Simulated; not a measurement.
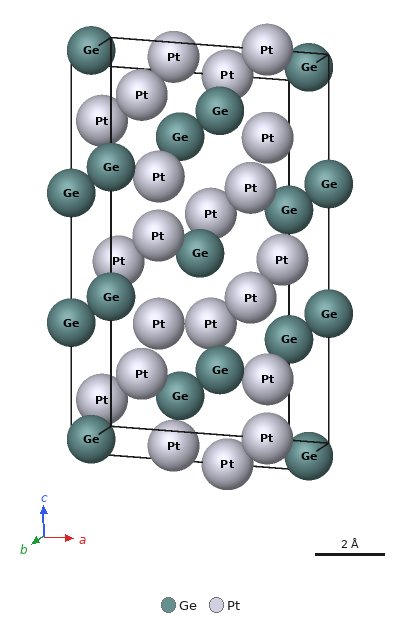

Figure 1. The structure (spheres-only view of the cell of the calculation, seen at an oblique angle). An atom can appear more than once, as a periodic image.

Run report: GePt₂, single-point calculation (part 1 of 2)

System: GePt₂ (P-62m, 18 atoms in the cell).
Method: DFT r2SCAN, scalar-relativistic, plane waves, PAW, no spin polarisation.

The structure derives from a Materials Project entry. It belongs to a series of runs on one base structure; here: the relaxed cell repeated 2 times.

### What the program printed
```
Engine: dft, x86_64-unknown-linux-gnu
Pseudopotentials: kind: paw
Pseudopotential: Ge, paw, valence charge 14, recommended cutoff 500 eV (meta_gga), Ge.paw
Pseudopotential: Pt, paw, valence charge 18, recommended cutoff 500 eV (meta_gga), Pt.paw
Functional definition: r2SCAN
  parameter k0 = 0.174
  parameter k1 = 0.065
  parameter a1 = 4.9479
  exchange = r2scan_x(k0 = k0, k1 = k1, a1 = a1)
  correlation = r2scan_c
Crystal: 18 atoms, lattice volume = 278.539 Å³
Basis set: ecut = 500 eV, 7095 PW (Γ), exchange–correlation on 200×108×360 points (64 copies of the dense FFT grid, shifted against one another)
Bands: 180, of which v1, the nominal top of the filled ones, is band 150 counted from 1 (149 counted from 0)
Symmetry: 8 space group operations
Space group: P-62m (ITA 189), of the structure as read, at distance tolerance 6.5e-5 Å
k-points: 72 of 264 (time reversal used)
Non-local potential: Ge, projectors of the file, l = 0: 2, l = 1: 2, l = 2: 3, l = 3: 1
Non-local potential: Pt, projectors of the file, l = 0: 3, l = 1: 2, l = 2: 2, l = 3: 1
PAW form: soft (Blöchl's): semilocal exchange-correlation on the pseudo side does not see the compensation charge
PAW frozen core: Ge, regenerated for the run's functional (the file was generated under x = pbe(κ = 0.804, μ = 0.2195149727645171), c = pbe(β = 0.06672455060314922))
PAW frozen core: Pt, regenerated for the run's functional (the file was generated under x = pbe(κ = 0.804, μ = 0.2195149727645171), c = pbe(β = 0.06672455060314922))
PAW one-centre angular grid: Ge, 590 points (default); XC on 160 Gauss nodes
PAW one-centre angular grid: Pt, 590 points (default); XC on 160 Gauss nodes
Initial density: superposition of atomic densities (neutral atoms: chi_scale 0, normalization atom), corrected by the library's trained network
Initial wavefunctions: pseudopotential atomic-orbital guess
Functional: x = r2scan, c = r2scan; τ floored in thin density (d = 2e-4 eV/Å³)
SCF iter   1: F=—  HF=-176265.277314 eV  |F-HF|=—  |Δ(HF+E_count)|=         —  Δρ=1.23e-2  dr2=3.58e-1  dr2_τ=1.63e-1  ethr=1.77e-3  ⟨swp⟩=5.1  Hψ=42990  notcnv=0  defer=360
preconditioner: auto → Kerker (q_TF=auto, 2.762 Å⁻¹)  [metal: Δε(μ)=0.061 eV  Ē_g=15.608 eV  σ=0.150 eV  W_gap=0.22  n_scr=96 (ndim 8)  ℏωp=31.8 eV  f_vac=0.000  D(μ)=3.01/eV (n_scr^D=10)]
SCF iter   2: F=—  HF=-176265.358935 eV  |F-HF|=—  |Δ(HF+E_count)|=   8.16e-2  Δρ=5.76e-3  dr2=6.48e-2  dr2_τ=8.36e-3  ethr=1.19e-4  ⟨swp⟩=2.0  Hψ=22060  notcnv=0  defer=499
SCF iter   3: F=—  HF=-176265.368332 eV  |F-HF|=—  |Δ(HF+E_count)|=   9.40e-3  Δρ=2.05e-3  dr2=8.01e-3  dr2_τ=3.25e-4  ethr=2.16e-5  ⟨swp⟩=2.0  Hψ=16446  notcnv=0  defer=499
SCF iter   4: F=—  HF=-176265.372522 eV  |F-HF|=—  |Δ(HF+E_count)|=   4.19e-3  Δρ=6.35e-4  dr2=1.21e-3  dr2_τ=7.90e-5  ethr=2.67e-6  ⟨swp⟩=2.0  Hψ=18665  notcnv=0  defer=499
SCF iter   5: F=—  HF=-176265.372866 eV  |F-HF|=—  |Δ(HF+E_count)|=   3.44e-4  Δρ=2.97e-4  dr2=2.85e-4  dr2_τ=6.57e-6  ethr=4.03e-7  ⟨swp⟩=2.0  Hψ=18679  notcnv=0  defer=499
SCF iter   6: F=—  HF=-176265.373059 eV  |F-HF|=—  |Δ(HF+E_count)|=   1.93e-4  Δρ=6.93e-5  dr2=8.43e-6  dr2_τ=2.01e-6  ethr=9.50e-8  ⟨swp⟩=2.0  Hψ=16541  notcnv=0  defer=499
SCF iter   7: F=—  HF=-176265.372051 eV  |F-HF|=—  |Δ(HF+E_count)|=   1.01e-3  Δρ=2.48e-5  dr2=2.20e-6  dr2_τ=3.59e-7  ethr=2.81e-9  ⟨swp⟩=2.0  Hψ=19996  notcnv=0  defer=499
SCF iter   8: F=—  HF=-176265.372051 eV  |F-HF|=—  |Δ(HF+E_count)|=   4.78e-7  Δρ=1.11e-5  dr2=3.50e-7  dr2_τ=6.28e-8  ethr=7.33e-10  ⟨swp⟩=2.0  Hψ=18027  notcnv=0  defer=499
SCF iter   9: F=-176265.372051 eV  HF=-176265.372051 eV  |F-HF|=3.75e-9  |Δ(HF+E_count)|=   1.15e-7  Δρ=2.64e-6  dr2=2.15e-8  dr2_τ=1.67e-9  ethr=3.33e-11  ⟨swp⟩=12.5  Hψ=85860  notcnv=0
SCF 1 converged in 9 iterations: F = -176265.372051 eV  dr2 = 2.15e-8
  greatest PAW one-centre occupation: 1.000 electrons in one spin orbital (limit 2), on the Pt atom at site 17 (counted from 0), in its partial waves of l = 0
SCF converged after 9 iterations
Free energy (F): -176265.372051 eV
Harris-Foulkes:  -176265.372051 eV  (|F-HF|=3.75e-9)
Internal energy: -176265.337481 eV  (E = F + TS)
E sigma→0 (E₀):  -176265.354766 eV
Entropy (-TS):   -0.034571 eV (-1.921 meV/atom)
Fermi energy:    19.656417 eV
--- Per-component energies (eV) ---
  E_band       = -2565.246059
  E_kinetic    = 8349.622420
  E_local      = -30825.250983  (includes V_loc(G=0)·N_el)
  E_nonlocal   = 4960.924414
  E_hartree    = 12344.782919
  E_xc         = -3423.517563
  E_vxc        = -4472.620846  (∫ρ·V_xc dr)
  E_paw        = -125980.931889  (= ΣΔE_a)
  E_vpaw       = -5551.980504  (= ΣTr[D̂ρ^β])
  E_aug_tail   = 0.001824  (compensation charges beyond the density's cutoff)
  E_vtau       = 284.505552  (kinetic-family band-sum trace: ∫τ·v_τ [+ j·A + Jᵃ·Aᵃ] dr)
  E_ewald      = -41681.676096
  E_core_change = -9.292528  (= ΣΔE_core)
  E_smearing   = -0.034571  (= −TS)
  E_closure    = 0.000000  (closes the sum)
  Σ components = -176265.372051   (vs F -176265.372051, Δ=0.00e0)
--- Forces (eV/Å), atoms counted from 1 ---
  atom   1  Ge     0.00079415    -0.00173378     0.00000000
  atom   2  Ge     0.00079415    -0.00173378     0.00000000
  atom   3  Ge     0.00110442    -0.00155465    -0.00000000
  atom   4  Ge     0.00110442    -0.00155465    -0.00000000
  atom   5  Ge    -0.00076323     0.00132196    -0.00000000
  atom   6  Ge    -0.00076323     0.00132196    -0.00000000
  atom   7  Pt    -0.00754895    -0.00024660    -0.00000000
  atom   8  Pt    -0.00754895    -0.00024660     0.00000000
  atom   9  Pt     0.00398803     0.00641429     0.00000000
  atom  10  Pt     0.00398803     0.00641429    -0.00000000
  atom  11  Pt     0.00203505    -0.00352481    -0.00000000
  atom  12  Pt     0.00203505    -0.00352481    -0.00000000
  atom  13  Pt    -0.00504921     0.00874549    -0.00000000
  atom  14  Pt    -0.00504921     0.00874549     0.00000000
  atom  15  Pt    -0.00297638    -0.00799849     0.00000000
  atom  16  Pt    -0.00297638    -0.00799849     0.00000000
  atom  17  Pt     0.00841508    -0.00142162    -0.00000000
  atom  18  Pt     0.00841508    -0.00142162     0.00000000
  max |Σ_I F_I| component: 3.60e-6 eV/Å
--- Stress (GPa, compression-positive) ---
       -0.039401       0.017286      -0.000000
        0.017286      -0.059360       0.000000
       -0.000000      -0.000000       0.087816
  P = ⅓ Tr σ = -0.0036 GPa (-0.036 kbar)
--- Band table (eV; the first three rows and the last of 72) ---
  k-point 0: bands = ["-81.0202", "-81.0200", "-81.0193", "-81.0193", "-81.0193", "-81.0192", "-80.5200", "-80.5200", "-80.5187", "-80.5186", "-80.5186", "-80.5186", "-34.7856", "-34.7853", "-34.7819", "-34.7817", "-34.7774", "-34.7737", "-34.7639", "-34.7552", "-34.7335", "-34.7319", "-34.7305", "-34.7300", "-34.5764", "-34.5666", "-34.5647", "-34.5588", "-34.5566", "-34.5565", "-34.2574", "-34.2541", "-34.2533", "-34.2515", "-34.2471", "-34.2456", "-34.1970", "-34.1960", "-34.1946", "-34.1890",
      "-34.1884", "-34.1797", "-34.1089", "-34.1073", "-34.1059", "-34.1049", "-34.1047", "-34.0997", "-6.0189", "-6.0186", "-6.0097", "-6.0097", "-6.0096", "-6.0096", "-6.0012", "-5.9999", "-5.9978", "-5.9958", "-5.9891", "-5.9891", "-5.9891", "-5.9884", "-5.9717", "-5.9716", "-5.9715", "-5.9710", "-5.9701", "-5.9695", "-5.9694", "-5.9694", "-5.9565", "-5.9565", "-5.9565", "-5.9541", "-5.9502", "-5.9483", "-5.9483", "-5.9477", "6.7150", "7.7280",
      "7.9991", "8.9731", "8.9808", "9.3921", "11.6656", "12.2992", "12.4239", "12.8010", "12.8013", "12.9065", "12.9065", "13.6910", "13.7863", "13.9766", "13.9767", "14.0757", "14.1515", "14.1547", "14.3485", "14.4665", "14.4966", "14.6126", "14.6534", "15.0168", "15.0828", "15.1499", "15.1501", "15.2766", "15.2770", "15.4581", "15.7244", "15.7292", "15.7295", "15.7340", "15.9748", "16.0159", "16.0815", "16.0816", "16.2976", "16.3081",
      "16.4652", "16.4832", "16.4835", "16.6160", "16.7263", "16.7268", "16.7475", "16.7871", "17.1526", "17.1976", "17.2815", "17.2869", "17.4439", "17.4485", "17.6060", "17.6421", "17.6425", "17.8056", "18.0436", "18.0917", "18.1516", "18.1518", "18.2733", "18.2737", "18.3260", "18.4193", "18.5803", "18.6480", "18.6729", "18.7772", "19.3267", "19.9765", "20.1019", "20.9530", "21.0510", "22.1198", "23.1439", "23.2216", "23.8735", "24.8562",
      "24.8687", "24.9589", "25.0404", "25.0859", "25.0860", "25.1111", "25.5482", "26.2224", "26.2225", "26.4666", "26.5763", "26.7314", "27.9279", "28.0737", "28.2082", "28.8754", "28.8756", "28.9134", "28.9407", "29.3248"]
```

Time and hardware: the r2SCAN single point behind this (18 atoms in its input) needed 7.2 min on 2 threads of Intel Xeon at 2.7 GHz, with a peak memory of 3.4 GiB. The command was `dft run input.yaml --threads 2 --pin off --max-ram 5120MiB --backend cpu --events-out ev --progress --plain --runs-dir out`. The host was shared, and the program was a development build.
